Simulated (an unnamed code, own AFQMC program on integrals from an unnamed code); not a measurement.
# CH₄Ge (singlet): AFQMC on the coupled-cluster ladder at distance Ge1–C2 = 6.647 Å, 6-31G, part 2 of 2

unnamed code, Gaussian basis, and an in-house AFQMC program on its integrals; all values are calculated; 6-31G, frozen cores. Earlier steps stand in the parts before.

## 12. CCSD(T) on UHF

The input, in.yaml:

```yaml
crystal:
  periodic: [false, false, false]
  atoms:
    - {symbol: Ge, position_ang: [0.000000, -0.404568, 4.599283]}
    - {symbol: C, position_ang: [0.000000, -0.226419, -2.045329]}
    - {symbol: H, position_ang: [0.000000, 1.190525, 4.731287]}
    - {symbol: H, position_ang: [0.000000, -1.219893, -2.493390]}
    - {symbol: H, position_ang: [0.876161, 0.330177, -2.395925]}
    - {symbol: H, position_ang: [-0.876161, 0.330177, -2.395925]}
basis:
  gaussian: {orbitals: 6-31G}
magnetization: {spin_polarized: true, initial_magnetization: 0}
correlation: {method: ccsd_t, electrons: outside_noble_gas, hamiltonian_folder: ham}
```

The run is started by

```bash
$ dft run in.yaml --threads 1 --pin off --events-out ev --progress --plain --max-ram 1382MiB
```

Log (excerpt; [...] marks lines left out):

```text
Functional definition: HF
  name "HF"
  cite "Fock, Z. Phys. 61, 126 (1930) doi:10.1007/BF01340294"
  parent pbe
[...]
505 factors; integrals over basis functions are off by at most 6.0e-4 eV
[...]
mean field -57554.35054042 eV, -2115.0833706205 hartree, gradient 1.0e-9 eV, S^2 1.011904; 19 other end points of the search recorded, 0 dependent functions left out
determinant -57554.35054042 eV, -2115.0833706205 hartree, with singles and doubles -57558.16604728 eV, -2115.2235879113 hartree
determinant -57554.34482640 eV, -2115.0831606343 hartree, with singles and doubles -57558.16044076 eV, -2115.2233818757 hartree
determinant -57552.08040711 eV, -2114.9999447601 hartree, with singles and doubles -57555.95067824 eV, -2115.1421746007 hartree
determinant -57551.96780021 eV, -2114.9958065327 hartree, with singles and doubles -57556.24568594 eV, -2115.1530159337 hartree
[...]
determinant -57550.93601300 eV, -2114.9578890523 hartree, with singles and doubles -57554.72257872 eV, -2115.0970427756 hartree
determinant -57550.92391209 eV, -2114.9574443519 hartree, with singles and doubles -57554.68088843 eV, -2115.0955106861 hartree
determinant -57554.35054042 eV, -2115.0833706205 hartree, with singles and doubles -57558.16657915 eV, -2115.2236074570 hartree
determinant -57554.34482640 eV, -2115.0831606343 hartree, with singles and doubles -57558.16096501 eV, -2115.2234011412 hartree
15 core orbitals not correlated: weight in the atoms' cores, before any rotation towards them, 0.999 or more for the frozen orbitals, at most 0.000 for the correlated occupied ones
reference -57554.35054042 eV, -2115.0833706205 hartree; 6, 6 occupied and 25, 25 virtual orbitals, 505 factors
second order -2.92895470 eV of doubles, -0.00000000 eV of singles
cycle   1  -3.81604247 eV  change   -3.7e-6 eV  update   5.9e-6
perturbative correction -0.04023762 eV, -0.0014787052 hartree
Total energy: -57558.20682051 eV, -2115.2250862998 hartree
```

Wall time 14 s (1 thread of Intel Xeon Platinum 8259CL at 2.50GHz (Skylake/Cascade Lake), shared host).

From the report: ⟨S²⟩ of the determinant 1.012 (pure singlet: 0.00); correlation -3.8563 eV; T1 0.008; largest double amplitude 0.07. The determinant is far from a pure spin state, so its energy mixes those of several spin states (harmless only where they are near-degenerate, as at dissociation).

This run also writes the integrals to the folder ham.

## 13. CCSDT(Q) on UHF

in.yaml, as its differences from that of step 12:

```diff
@@ -12,2 +12,2 @@
 magnetization: {spin_polarized: true, initial_magnetization: 0}
-correlation: {method: ccsd_t, electrons: outside_noble_gas, hamiltonian_folder: ham}
+correlation: {method: ccsdt_q, electrons: outside_noble_gas}
```

The command is unchanged.

Log (excerpt; [...] marks lines left out):

```text
Functional definition: HF
  name "HF"
  cite "Fock, Z. Phys. 61, 126 (1930) doi:10.1007/BF01340294"
  parent pbe
[...]
799 factors; integrals over basis functions are off by at most 7.9e-8 eV
[...]
mean field -57554.35065385 eV, -2115.0833747888 hartree, gradient 7.8e-7 eV, S^2 1.011903; 21 other end points of the search recorded, 0 dependent functions left out
determinant -57554.35065385 eV, -2115.0833747888 hartree, with singles and doubles -57558.16621857 eV, -2115.2235942060 hartree
determinant -57554.34493989 eV, -2115.0831648048 hartree, with singles and doubles -57558.16061171 eV, -2115.2233881580 hartree
determinant -57552.08049755 eV, -2114.9999480838 hartree, with singles and doubles -57555.95119646 eV, -2115.1421936449 hartree
determinant -57551.96793265 eV, -2114.9958113998 hartree, with singles and doubles -57556.24590102 eV, -2115.1530238377 hartree
[...]
determinant -57554.35065385 eV, -2115.0833747888 hartree, with singles and doubles -57558.16675023 eV, -2115.2236137443 hartree
determinant -57554.34493989 eV, -2115.0831648048 hartree, with singles and doubles -57558.16113625 eV, -2115.2234074345 hartree
determinant -57549.54225433 eV, -2114.9066693657 hartree, with singles and doubles -57556.77237241 eV, -2115.1723713047 hartree
15 core orbitals not correlated: weight in the atoms' cores, before any rotation towards them, 0.999 or more for the frozen orbitals, at most 0.000 for the correlated occupied ones
reference -57554.35065385 eV, -2115.0833747888 hartree; 6, 6 occupied and 25, 25 virtual orbitals, 799 factors
second order -2.92905846 eV of doubles, -0.00000000 eV of singles
cycle   1  -3.51227902 eV  change   -5.8e-1 eV  update   6.5e-2
[...]
cycle  15  -3.86593305 eV  change   -2.4e-7 eV  update   1.5e-6
perturbative correction -0.00268868 eV, -0.0000988071 hartree
Total energy: -57558.21927558 eV, -2115.2255440151 hartree
```

Run time: 34 s. Hardware: 1 thread of Intel Xeon Platinum 8259CL at 2.50GHz (Skylake/Cascade Lake), shared host; peak memory 0.33 GiB.

From the report: ⟨S²⟩ of the determinant 1.012 (pure singlet: 0.00); correlation -3.8686 eV; T1 0.008; largest double amplitude 0.07. The determinant is far from a pure spin state, so its energy mixes those of several spin states (harmless only where they are near-degenerate, as at dissociation).

## 14. Phaseless AFQMC, CISD trial on UHF

It reads the integrals that the CCSD(T) run on this determinant wrote.

The run is started by

```bash
$ afqmc ham --method phaseless --trial cisd --walkers 60 --populations 1 --least-time 40 --time-step 0.005 --steps-per-block 50 --equilibration-blocks 40 --max-blocks 300 --target-error 0.00084 --factor-cut 1e-05 --start spin_pure --seed 6670 --release-times 0.24,0.51,0.99,1.62,2.4 --release-step 0.03 --release-every 4 --taylor-order 6
```

Log:

```text
orbitals 31  electrons 6 6  factors 205 of 505
reference energy -2115.08337062 Eh
CCSD correlation -0.14023699 Eh in 12 cycles, weight of the determinant in the CISD state 0.9117
energy of the start -2115.223435 Eh
 block  time / (1/Eh)  mean weight  energy / Eh
     1     0.250  0.9991  -2115.221850
     2     0.500  0.9995  -2115.221550
     3     0.750  0.9974  -2115.222610
     4     1.000  0.9991  -2115.222402
     5     1.250  1.0009  -2115.224796
     6     1.500  0.9994  -2115.223896
     7     1.750  1.0002  -2115.225364
     8     2.000  0.9992  -2115.227188
     9     2.250  1.0004  -2115.225291
    10     2.500  1.0009  -2115.226969
    11     2.750  1.0005  -2115.231155
    16     4.000  1.0008  -2115.224408
    21     5.250  0.9978  -2115.222730
    26     6.500  0.9998  -2115.225210
    31     7.750  0.9997  -2115.224367
    36     9.000  1.0002  -2115.229063
    41    10.250  0.9998  -2115.224761
    46    11.500  1.0007  -2115.227158
    51    12.750  1.0009  -2115.223836
    56    14.000  0.9986  -2115.224798
    61    15.250  1.0003  -2115.223531
    66    16.500  0.9998  -2115.224471
    71    17.750  0.9996  -2115.223622
    76    19.000  1.0008  -2115.226198
    81    20.250  0.9996  -2115.224579
    86    21.500  0.9996  -2115.225078
    91    22.750  0.9991  -2115.224441
    96    24.000  0.9997  -2115.223506
   101    25.250  0.9992  -2115.222761
   106    26.500  0.9986  -2115.226242
   111    27.750  1.0000  -2115.224468
   116    29.000  0.9977  -2115.222384
   121    30.250  0.9997  -2115.223078
   126    31.500  1.0013  -2115.225675
   131    32.750  1.0009  -2115.224783
   136    34.000  0.9990  -2115.227157
   141    35.250  1.0005  -2115.224516
   146    36.500  1.0008  -2115.225154
   151    37.750  0.9998  -2115.228248
   156    39.000  0.9973  -2115.224099
   161    40.250  0.9992  -2115.223690
   166    41.500  1.0010  -2115.224696
   171    42.750  1.0011  -2115.224779
   176    44.000  0.9995  -2115.224433
   181    45.250  0.9990  -2115.224925
   186    46.500  0.9980  -2115.225323
   191    47.750  0.9982  -2115.224863
   196    49.000  1.0004  -2115.225134
blocks merged  error / Eh  count
     1  0.000119  160
     2  0.000138  80
     4  0.000151  40
     8  0.000182  20
    16  0.000190  10
released: time / (1/Eh)  energy / Eh  error  mean overlap
  0.24  -2115.225188  0.000213  0.9930
  0.51  -2115.225443  0.000257  1.0022
  0.99  -2115.225465  0.000175  0.9911
  1.62  -2115.225643  0.000208  0.9782
  2.40  -2115.225525  0.000270  0.9816
energy -2115.224887 +/- 0.000182 Eh
```

Energy -57558.2014 ± 0.0050 eV. Caveats: constraint bias not in the error.

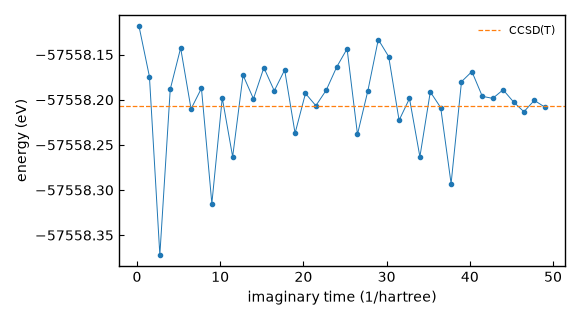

Block energies along the walk.

## 15. AFQMC on the ladder

On the RHF determinant, counted from CCSDT(Q) (a yardstick, not exact):

```
                                              level  energy (eV)  from CCSDT(Q) (meV)  statistical error (meV)
                                                 HF  -57549.5422              +8674.9                                  
                                                MP2  -57557.8119               +405.1                                  
                                               CCSD  -57557.8209               +396.2                                  
                                            CCSD(T)  -57558.5464               -329.3                                  
                                           CCSDT(Q)  -57558.2170                  0.0                                  
Phaseless AFQMC, CISD trial, step 0.005, 60 walkers  -57557.9410               +276.1                     64.2
```

On the UHF determinant, counted from CCSDT(Q) (a yardstick, not exact):

```
                                              level  energy (eV)  from CCSDT(Q) (meV)  statistical error (meV)
                                                 HF  -57554.3505              +3868.7                                  
                                                MP2  -57557.2795               +939.8                                  
                                               CCSD  -57558.1666                +52.7                                  
                                            CCSD(T)  -57558.2068                +12.5                                  
                                           CCSDT(Q)  -57558.2193                  0.0                                  
Phaseless AFQMC, CISD trial, step 0.005, 60 walkers  -57558.2014                +17.9                      5.0
```

The functionals' totals stand on their own zeros and serve differences with other points: PBE -57595.550 eV; r2SCAN -57604.622 eV; PBE0 -57597.482 eV; B3LYP -57607.596 eV; wB97M-V -57601.917 eV; B2PLYP -57592.715 eV.

## 16. What came out

The summary covers parts 1 to 2.

```
                                        quantity              value
                    CCSD(T) on RHF from CCSDT(Q)         -329.3 meV
Phaseless AFQMC, CISD trial on RHF from CCSDT(Q)  +276.1 ± 64.2 meV
                    CCSD(T) on UHF from CCSDT(Q)          +12.5 meV
Phaseless AFQMC, CISD trial on UHF from CCSDT(Q)    +17.9 ± 5.0 meV
```

In words: On RHF the phaseless walk with the CISD trial lies +276.1 meV from CCSDT(Q), 4 times its error bar. On UHF the phaseless walk with the CISD trial lies +17.9 meV from CCSDT(Q), 4 times its error bar. Error bars are statistical and leave out the constraint, the time step and what remains of the start.
